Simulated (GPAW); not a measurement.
# Monolayer T-SnS2, strain +1 %: surface electronic structure, part 2 of 2

How far below the vacuum do the levels of monolayer T-SnS2, strain +1 % lie, and where along the normal do they sit? Spin–orbit coupling is left out of the bands unless a step names it.

GPAW 26.7.0; DFT, PBEsol, PAW datasets of GPAW, plane waves, scalar-relativistic.

So far, gap on the k-mesh (eV): step 2 (relaxing the atoms) 1.56.

## Step 3: Bands by layer

The main run: bands along the zone's path, the DOS and the planar potential.

The input, run.py:

```python
import json
import numpy as np
from ase import Atoms
from ase.parallel import paropen
from gpaw import GPAW, PW, FermiDirac, Mixer, MixerDif, setup_paths

setup_paths.insert(0, '.')
atoms = Atoms(['S', 'Sn', 'S'],
              cell=[[3.67539, 0.0, 0.0], [-1.837695, 3.182981, 0.0], [0.0, 0.0, 17.934]],
              scaled_positions=[[0.333333, 0.666667, 0.581524], [-0.0, -0.0, 0.5], [0.666667, 0.333333, 0.418476]],
              pbc=(True, True, True))
params = dict(mode=PW(420),
              xc='PBEsol',
              kpts={'size': (12, 12, 1), 'gamma': True},
              occupations=FermiDirac(0.02),
              nbands=-8,
              maxiter=200,
              txt='gs.txt',
              mixer=Mixer(0.05, 8, 80))
atoms.calc = calc = GPAW(**params)
atoms.get_potential_energy()
ef = calc.get_fermi_level()
nk, ns = len(calc.get_ibz_k_points()), calc.get_number_of_spins()
out = dict(free=atoms.get_potential_energy(force_consistent=True), ef=ef, nel=calc.get_number_of_electrons(), cell=atoms.cell[:], frac=atoms.get_scaled_positions(wrap=False),
           eig=[[calc.get_eigenvalues(k, s) for k in range(nk)] for s in range(ns)], forces=atoms.get_forces(apply_constraint=False))
out['v'] = calc.get_electrostatic_potential().mean(axis=(0, 1))
out['site_potential'] = calc.get_atomic_electrostatic_potentials()
dos = calc.dos(shift_fermi_level=False)
e = ef + np.arange(-30, 12, 0.05)
out['e'], out['dos'] = e - ef, dos.raw_dos(e, width=0.12)
kpts = [[0.333333, 0.333333, 0.0], [0.316667, 0.316667, 0.0], [0.3, 0.3, 0.0], [0.283333, 0.283333, 0.0], ..., [0.35, 0.3, 0.0]]  # list cut here
bands = calc.fixed_density(kpts=kpts, symmetry='off', txt='bands.txt', convergence={'bands': -2})
out['band_e'] = [[bands.get_eigenvalues(k, s) for k in range(len(kpts))] for s in range(ns)]
bands.write('bands.gpw', mode='all')
with paropen('out.json', 'w') as f:
    json.dump(out, f, default=lambda a: a.tolist())
```

Started as:

```bash
> gpaw-setup -f PBEsol S > setup.log
> gpaw-setup -f PBEsol Sn > setup.log
> OMP_NUM_THREADS=1 mpirun -n 2 gpaw python run.py > run.log
```

Numbers of over 12 decimals in the logs are rounded to 6 here.

Output:

```text
__  _  _
 | _ |_)|_||  |
 |__||  | ||/\| - 26.7.0

units:  Angstrom and eV
cores:  2
OpenMP: True

Versions:

Paths:
        _gpaw.cpython-312-x86_64-linux-gnu.so

Git-hashes:

OMP_NUM_THREADS: 1

Environment variables:
  GPAW_CPUPY:          False
  GPAW_DEBUG:          False
  GPAW_MPI_BACKEND:    cgpaw
  GPAW_MPI_OPTIONS:    None
  GPAW_NO_C_EXTENSION: False
  GPAW_NO_GPU_MPI:     False
  GPAW_TRACE:          False
  GPAW_USE_GPUS:       False

Input parameters:
  mode=PW(ecut=420.0),
  kpts=MonkhorstPack(size=(12, 12, 1), gamma=True),
  maxiter=200,
  mixer=Pulay(name='pulay', nmaxold=8, beta=0.05, weight=80, sigma=0.015, g_ss=None),
  nbands=-8,
  occupations=Occupations(name='fermi-dirac', width=0.02, fixmagmom=False),
  xc=XC(name='PBEsol')

Diagonalizing LCAO Hamiltonian
Converting LCAO to pw mode

        S

       Sn
            S

Atoms  # Å, Bohr magnetons
|   | symbol |         x |        y |         z |    initial magnetic moments |
|---|--------|-----------|----------|-----------|-----------------------------|
| 0 |      S | -0.000002 | 2.121988 | 10.429051 | ( 0.0000,  0.0000,  0.0000) |
| 1 |     Sn |  0.000000 | 0.000000 |  8.967000 | ( 0.0000,  0.0000,  0.0000) |
| 2 |      S |  1.837697 | 1.060993 |  7.504949 | ( 0.0000,  0.0000,  0.0000) |

Unit cell  # Å
| periodic |         x |        y |         z |   lengths |     angles |
|----------|-----------|----------|-----------|-----------|------------|
|      yes |  3.675390 | 0.000000 |  0.000000 |  3.675390 |  90.000000 |
|      yes | -1.837695 | 3.182981 |  0.000000 |  3.675390 |  90.000000 |
|      yes |  0.000000 | 0.000000 | 17.934000 | 17.934000 | 120.000001 |

Number of symmetries: 2
Symmetry operations  # r_c * U_cc + t_c -> r_c
|   | kind |            matrix            |
|---|------|------------------------------|
| 0 |  E   |  1, 0, 0,  0, 1, 0,  0, 0, 1 |
| 1 |  i   | -1, 0, 0,  0,-1, 0,  0, 0,-1 |

BZ-sampling:
  Number of BZ points: 144
  Number of IBZ points: 74

  Monkhorst-Pack size: [12, 12, 1]
  Monkhorst-Pack shift: [0.041667, 0.041667, 0.0]

K-points  # in reciprocal-cell coordinates
|     |                                coordinates |     weight |
|-----|--------------------------------------------|------------|
|   0 | ( -0.00000000,  -0.00000000,   0.00000000) | 0.00694444 |
|   1 | ( -0.00000000,   0.08333333,   0.00000000) | 0.01388889 |
|   2 | ( -0.00000000,   0.16666667,   0.00000000) | 0.01388889 |
|   3 | ( -0.00000000,   0.25000000,   0.00000000) | 0.01388889 |
|   4 | ( -0.00000000,   0.33333333,   0.00000000) | 0.01388889 |
|   5 | ( -0.00000000,   0.41666667,   0.00000000) | 0.01388889 |
|   6 | ( -0.00000000,   0.50000000,   0.00000000) | 0.00694444 |
|   7 | (  0.08333333,  -0.41666667,   0.00000000) | 0.01388889 |
|   8 | (  0.08333333,  -0.33333333,   0.00000000) | 0.01388889 |
|   9 | (  0.08333333,  -0.25000000,   0.00000000) | 0.01388889 |
| ... |                                            |            |
|  73 | (  0.50000000,   0.50000000,   0.00000000) | 0.00694444 |

Plane wave coefficients: 4128
Cutoff: 420.0 eV

Spin-components: 1 (collinear spins)
Bands:           21
Projectors:      16
Spin-degeneracy: 2
Datatype:        complex128

  Storage: CPU
  Wave functions: 102_315_360 bytes (51_157_680 per core)
  Projectors: 112_059_680 bytes (56_029_840 per core)

Parallelization:
  kpt:    2
  domain: 1
  band:   1

Density:
  Valence electrons: 26.0
  Components: 1
  Grid points: [18 18 90]
  Charge: 0.0  # |e|

Potential:
  Grid points: [18 18 90]

species:
  S:
    name:    Sulfur
    Z:       16.0
    valence: 6
    core:    10
    charge:  0.0  # [|e|]
    compensation charges:
      type: gauss
      rc: 0.24  # [Å]
      lmax: 2
    cutoffs:
      filter: 1.77  # [Å]
      core: 1.66  # [Å]
    projectors
    | kind |    occ | energy [eV] | rcut [Å] |
    |------|--------|-------------|----------|
    |   3s |  2.000 |     -17.192 |    0.974 |
    |   3p |  4.000 |      -6.978 |    0.979 |
    |    s |        |      10.020 |    0.974 |
    |    p |        |      20.234 |    0.979 |
    |    d |        |       0.000 |    0.900 |

    Using partial waves for S as LCAO basis

  Sn:
    name:    Tin
    Z:       50.0
    valence: 14
    core:    36
    charge:  0.0  # [|e|]
    compensation charges:
      type: gauss
      rc: 0.38  # [Å]
      lmax: 2
    cutoffs:
      filter: 2.23  # [Å]
      core: 2.35  # [Å]
    projectors
    | kind |    occ | energy [eV] | rcut [Å] |
    |------|--------|-------------|----------|
    |   5s |  2.000 |     -10.584 |    1.201 |
    |   5p |  2.000 |      -3.711 |    1.270 |
    |   4d | 10.000 |     -25.798 |    1.185 |
    |    s |        |      16.628 |    1.201 |
    |    p |        |      23.501 |    1.270 |
    |    d |        |       1.413 |    1.185 |

    Using partial waves for Sn as LCAO basis

Reference energy: -189616.302005  # eV

eigensolver:
  PPCG
  Converge bands: occupied
  niter=2

density mixing:
  Pulay-Mixer
  Linear mixing parameters: 0.05
  Old densities: 8
  Fourier metric: weight=80, sigma=0.015

occupation numbers:
  Fermi-Dirac:
    width: 0.0200  # eV

poisson solver:
  ecut: 3360.0  # eV

xc functional:
  name: PBEsol with 2 nearest neighbor stencil

Initialization done in: 3.690 s

convergence criteria:
- Maximum [total energy] change in last 3 cyles: 0.0005 eV / valence electron
- Maximum integral of absolute [dens]ity change: 0.0001 electrons / valence electron
- Maximum integral of absolute [eigenst]ate change: 4e-08 eV^2 / valence electron
maximum number of iterations: 200

SCF iterations
|iter     |     time |      energy | eigst |  dens |
|---------|----------|-------------|-------|-------|
|iter:   1|          |  -14.775594 | +0.14 |       |
|iter:   2|          |  -14.697718 | -1.54 | -1.16 |
|iter:   3|          |  -14.383798 | -1.87 | -1.20 |
|iter:   4|          |  -14.357795 | -2.47 | -1.45 |
|iter:   5|          |  -14.341119 | -2.57 | -1.59 |
|iter:   6|          |  -14.350498 | -2.72 | -1.93 |
|iter:   7|          |  -14.336984 | -3.08 | -2.05 |
|iter:   8|          |  -14.337048 | -4.61 | -2.99 |
|iter:   9|          |  -14.337050c| -5.35 | -3.06 |
|iter:  10|          |  -14.337036c| -5.70 | -3.39 |
|iter:  11|          |  -14.337040c| -6.50 | -3.80 |
|iter:  12|          |  -14.337041c| -7.50c| -4.24c|

Converged in 12 steps
SCF loop duration: 55.860 s (4.655 s/step)
Energy contributions relative to reference atoms: (reference = -189616.302005)

Energy contributions:
  Kinetic:          18.560579
  Coulomb:         -17.398437
  Zero:              0.063047
  External:          0.000000
  Xc:              -15.562230
  Entropy:          -0.000000
  Spinorbit:         0.000000
  ----------------------------
  Free energy:     -14.337041
  Extrapolated:    -14.337041

dipole moment: (-6.121034, -10.601941, 0.000014)  # |e|*Ang

Fermi level: -2.196
Eigenvalues  # (at kpt = [-0.000, -0.000, 0.000])
| band index |      eig [eV] | occ [0-2] |
|------------|---------------|-----------|
|          0 |       -23.846 |     2.000 |
|        ... |               |           |
|          5 |       -16.626 |     2.000 |
|          6 |       -14.813 |     2.000 |
|          7 |        -8.018 |     2.000 |
|          8 |        -3.956 |     2.000 |
|          9 |        -3.697 |     2.000 |
|         10 |        -3.697 |     2.000 |
|         11 |        -3.298 |     2.000 |
|         12 |        -3.298 |     2.000 |
|         13 |        -0.801 |     0.000 |
|         14 |         0.491 |     0.000 |
|         15 |         2.160 |     0.000 |
|         16 |         2.160 |     0.000 |
|         17 |         3.236 |     0.000 |
|         18 |         3.396 |     0.000 |
|         19 |         4.286 |     0.000 |
|         20 |         5.613 |     0.000 |

Gap: 1.565 eV
Transition (v -> c):
  (s=0, k=22, n=12, [0.17, -0.17, 0.00]) -> (s=0, k=6, n=13, [-0.00, 0.50, 0.00])
Direct/indirect transitions are different
Direct gap: 1.805 eV
Transition at: (s=0, k=6, n=12, [-0.00, 0.50, 0.00])

Forces  # eV/Ang
|        x |        y |        z |
|----------|----------|----------|
| -0.00000 |  0.00001 |  0.00107 |  # S    0
|  0.00000 |  0.00000 |  0.00000 |  # Sn   1
|  0.00000 | -0.00001 | -0.00107 |  # S    2

Force computation time: 0.260  # s

timing:  # [seconds]
  Total:  106.111  # ━━━━━━━━━━━━━━━━━━━━━━━━━━━━━━━━━━━━━━━━━━━━━━━━━━━━━━━━
  Init:     3.082  # ━╸
  SCF:     55.860  # ━━━━━━━━━━━━━━━━━━━━━━━━━━━━━╸
  Forces:   0.260  #

Max RSS: 358.973  # MiB
```

Run time: 1.8 min. Hardware: 2 MPI ranks of Intel Xeon at 2.80GHz (Skylake/Cascade Lake), shared host.

Numbers from this step:

| Quantity | Value |
| --- | --- |
| free energy | -14.34 eV |
| Fermi energy | -2.196 eV |
| gap on the k-mesh | 1.565 eV |
| ionisation potential, upper face | 6.826 eV |
| upper vacuum level less the lowest empty level (Kohn–Sham affinity) | 5.261 eV |
| ionisation potential, lower face | 6.826 eV |

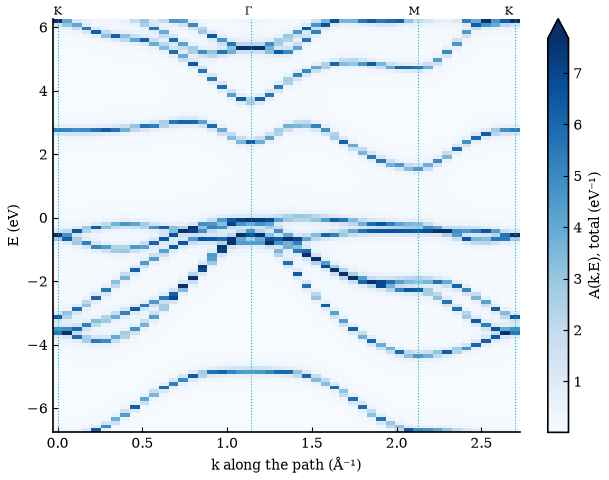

A(k,E), total over k along the path and E. Zero: valence-band maximum.

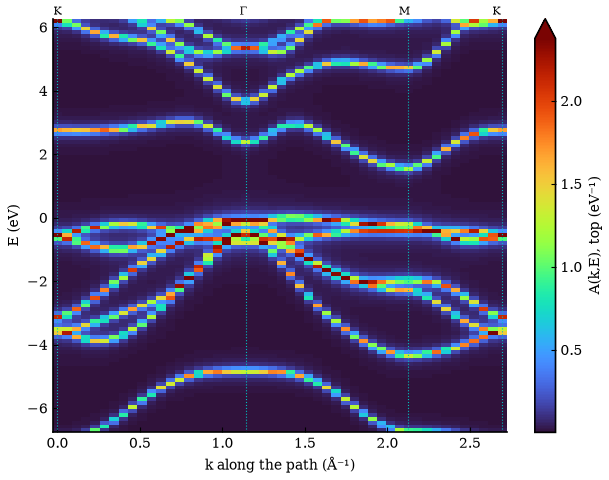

A(k,E), top over k along the path and E. Zero: valence-band maximum.

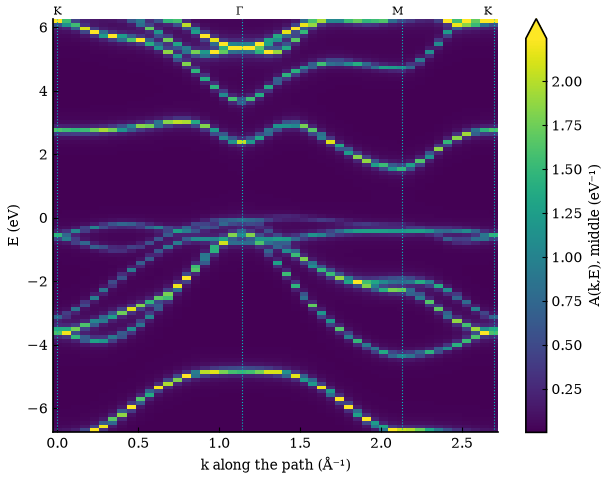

A(k,E), middle over k along the path and E. Zero: valence-band maximum.

Peaks of A(k,E) at the labelled points: for each region the eleven nearest the zero at most, each over 6 % of that point's highest, and the highest may be left out; weight and spread sum the levels within three half widths or 0.3 eV, so near peaks share levels. Peaks of the spectral function, the first 40 of 60 rows:

```csv
point,weight on,E (eV),A (1/eV),weight near the peak,rms spread of levels (eV)
K,total,-3.56,12.42,2,0
K,total,-3.14,6.54,1,0
K,total,-0.58,12.7,2,0
K,total,2.74,6.327,1,0
K,total,6.22,12.71,2,0
K,top,-3.56,3.372,0.542,0
K,top,-3.14,2.156,0.331,0
K,top,-0.58,4.337,0.683,0
K,top,2.74,1.975,0.312,0
K,top,6.22,3.251,0.511,0
K,middle,-3.56,3.592,0.581,0
K,middle,-3.14,0.718,0.105,0
K,middle,-0.58,1.965,0.309,0
K,middle,2.74,1.896,0.3,0
K,middle,6.22,4.74,0.746,0
Γ,total,-4.82,6.359,1,0
Γ,total,-0.76,6.902,3,0.122
Γ,total,-0.5,13.16,3,0.122
Γ,total,-0.1,12.94,2,0
Γ,total,2.4,6.316,1,0
Γ,total,3.68,6.29,1,0
Γ,total,5.36,12.69,2,0
Γ,top,-4.82,1.885,0.296,0
Γ,top,-0.76,2.149,0.944,0.122
Γ,top,-0.5,4.172,0.944,0.122
Γ,top,-0.1,4.544,0.704,0
Γ,top,2.4,1.284,0.203,0
Γ,top,3.68,1.466,0.233,0
Γ,top,5.36,2.219,0.349,0
Γ,middle,-4.82,2.193,0.345,0
Γ,middle,-0.76,1.236,0.502,0.125
Γ,middle,-0.5,2.103,0.502,0.125
Γ,middle,-0.1,1.356,0.207,0
Γ,middle,2.4,2.013,0.319,0
Γ,middle,3.68,1.572,0.25,0
Γ,middle,5.36,5.947,0.939,0
M,total,-4.34,6.246,1,0
M,total,-2.28,6.503,1,0
M,total,-1.98,6.438,1,0
M,total,-0.44,6.737,2,0.103
```

From the valence-band maximum. Planar mean, electrostatic potential against z:

```
z (Å)  planar mean, electrostatic potential (eV)
    0                                       6.83
    1                                       6.83
    2                                       6.83
    3                                       6.83
    4                                       6.83
    5                                       6.81
    6                                       6.47
    7                                     -0.863
    8                                      -5.05
    9                                      -15.2
   10                                      -5.86
   11                                      0.425
   12                                       6.54
   13                                       6.81
   14                                       6.83
   15                                       6.83
   16                                       6.83
   17                                       6.83
```

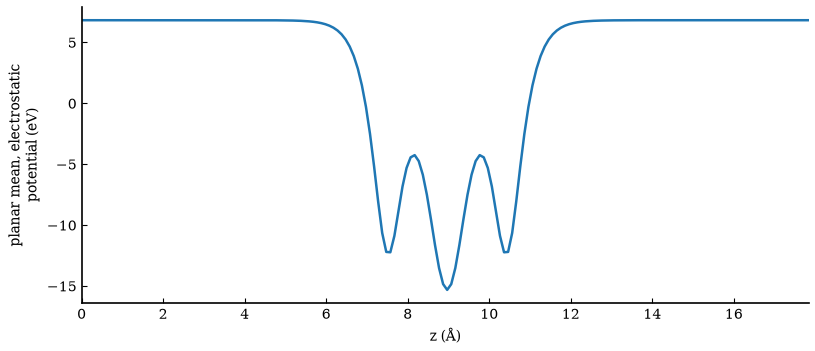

Planar mean, electrostatic potential, plotted against z.

The DOS has structure finer than the step of the table below, so its rows give means over 1 eV, whole bins alone (the curve runs from -22.1 to 7.15 eV). Peaks (eV: height): -20.6: 36.7, -10.9: 5.72, -0.2: 6.63, 6.2: 6.69.

The DOS by E, zero at the valence-band maximum; means over each step:

```
E (eV)  DOS (states/eV/cell)
   -21                  8.28
   -20                  1.72
   -19                     0
   -18                     0
   -17                     0
   -16                     0
   -15                     0
   -14                0.0110
   -13                 0.644
   -12                  1.15
   -11                  2.19
   -10                     0
    -9                     0
    -8                     0
    -7                 0.719
    -6                 0.735
    -5                 0.550
    -4                  1.30
    -3                  1.54
    -2                  2.27
    -1                  2.31
     0                  2.58
     1                0.0133
     2                 0.806
     3                  1.18
     4                 0.126
     5                  1.39
     6                  3.40
```

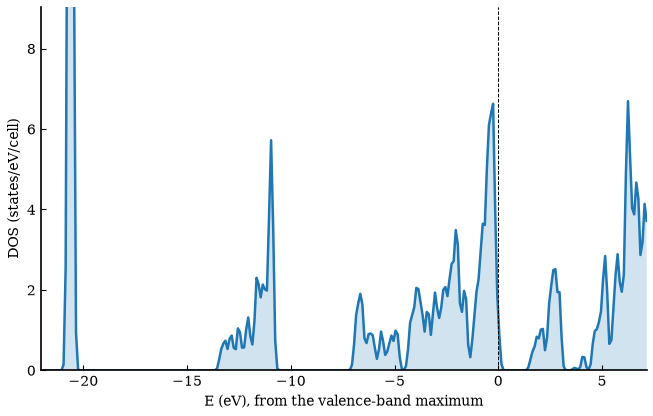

DOS, plotted against E. The peaks of deep states run off the scale.

Electrostatic potential energy averaged over the atom's compensation charge by atom:

```
atom  electrostatic potential energy averaged over the atom's compensation charge (eV)
  S1                                                                              -189
 Sn2                                                                              -106
  S3                                                                              -189
```

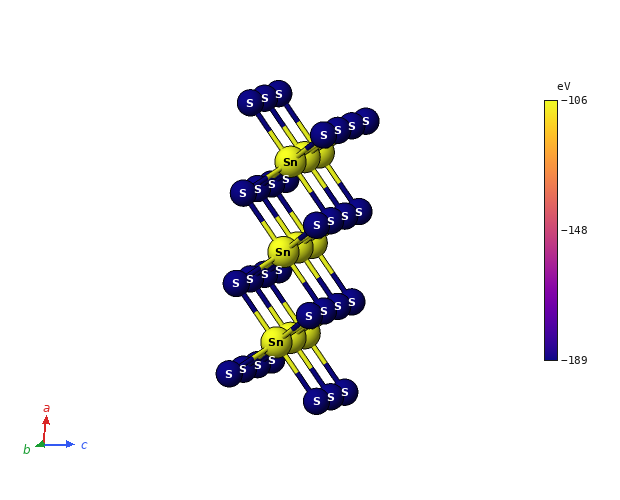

Atoms coloured by electrostatic potential energy averaged over the atom's compensation charge. 2×2×1 cells are drawn. Some periodic images of atoms are drawn too.

States with weight above 0.08 nearest the zero at K of the zone, within the window kept, -7.0 to 6.3 eV (levels that the program groups as degenerate share a row):

```
E (eV)  weight, total  weight, top  weight, middle
 -6.97           1.00         0.13            0.50
 -3.57           2.00         0.54            0.58
 -3.15           1.00         0.33            0.10
 -0.59           2.00         0.68            0.31
  2.74           1.00         0.31            0.30
  6.22           2.00         0.51            0.75
```

States with weight above 0.08 nearest the zero at Γ of the zone, within the window kept, -7.0 to 6.3 eV (levels that the program groups as degenerate share a row):

```
E (eV)  weight, total  weight, top  weight, middle
 -4.83           1.00         0.30            0.34
 -0.77           1.00         0.31            0.18
 -0.51           2.00         0.63            0.32
 -0.11           2.00         0.70            0.21
  2.39           1.00         0.20            0.32
  3.68           1.00         0.23            0.25
  5.35           2.00         0.35            0.94
```

States with weight above 0.08 nearest the zero at M of the zone, within the window kept, -7.0 to 6.3 eV (levels that the program groups as degenerate share a row):

```csv
E (eV),"weight, total","weight, top","weight, middle"
-6.73,1.00,0.19,0.42
-4.34,1.00,0.29,0.23
-2.29,1.00,0.25,0.27
-1.98,1.00,0.32,0.24
-0.45,1.00,0.31,0.20
-0.24,1.00,0.39,0.05
1.56,1.00,0.26,0.33
4.71,1.00,0.27,0.20
6.29,1.00,0.30,0.25
```

The largest force component on a free atom is 0.001 eV/Å, so the atoms are at rest for these settings too.

## Step 4: What came out

```yaml
ionisation_potential: 6.83 eV
electron_affinity_kohn_sham: 5.26 eV
```

**Reading.** The valence top of monolayer T-SnS2, strain +1 % lies 6.83 eV below the vacuum and the lowest empty level 5.26 eV. The gap on the path is indirect, from a point between Γ and M to M. The strain counts from the parent's lattice, not from this functional's own. Spin–orbit coupling is left out, which matters for the heavy atoms here. The affinity uses the Kohn–Sham gap, which is too small, so the true affinity is lower and the true ionisation potential usually higher.

[Logs are printed without paths, hosts, clocks, repeated set-up lines and the standing remarks that a program may print on its own settings, such as how far it seeks lower states.]

[Hosts, paths, dates, database ids (printed as entryN), source tags and the programs' standing remarks are cut or masked in the printed files.]

[Maps of the electrostatic potential energy from the unnamed code leave out the sawtooth potential of an applied field or a dipole correction, so their vacuum need not be flat; work functions include it.]
